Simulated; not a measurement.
# Lattice vibrations of Na along high-symmetry lines

Sodium (Na, space group Im3̄m, No. 229); a = 4.235 Å. The phonons were computed with PBEsol by density-functional perturbation theory on 4 × 4 × 4 wavevectors (a plane-wave cutoff of 420 eV and 16 × 16 × 16 k-points). The density of states is smoothed a little.

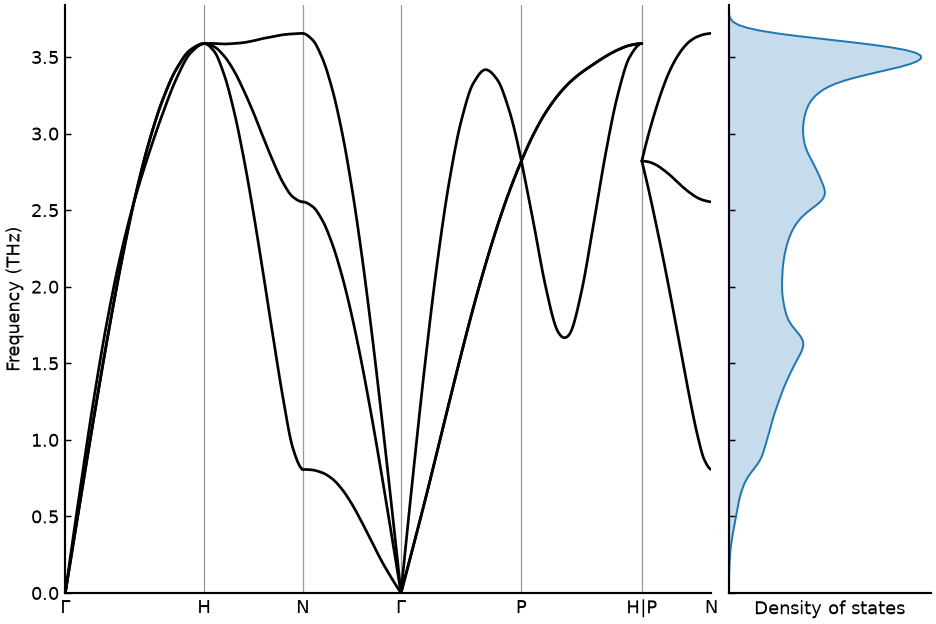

There is one atom in the primitive cell, so all three branches are acoustic. Half of the modes lie below 2.61 THz, and the density of states is highest near 3.48 THz. With these modes the heat capacity at 300 K is 99 % of the Dulong–Petit value. The zero-point energy comes to 15.4 meV per atom.

| point | frequencies (THz) |
| --- | --- |
| Γ | 0.00 (3×) |
| H | 3.59 (3×) |
| N | 0.81, 2.55, 3.65 |
| P | 2.82 (3×) |

Run time: 80 s on 4 threads of Arm Neoverse V2, shared host (DFPT phonons, PBEsol, Na, 1 atom, k-mesh 16×16×16, cutoff 420 eV, q-mesh 4×4×4).
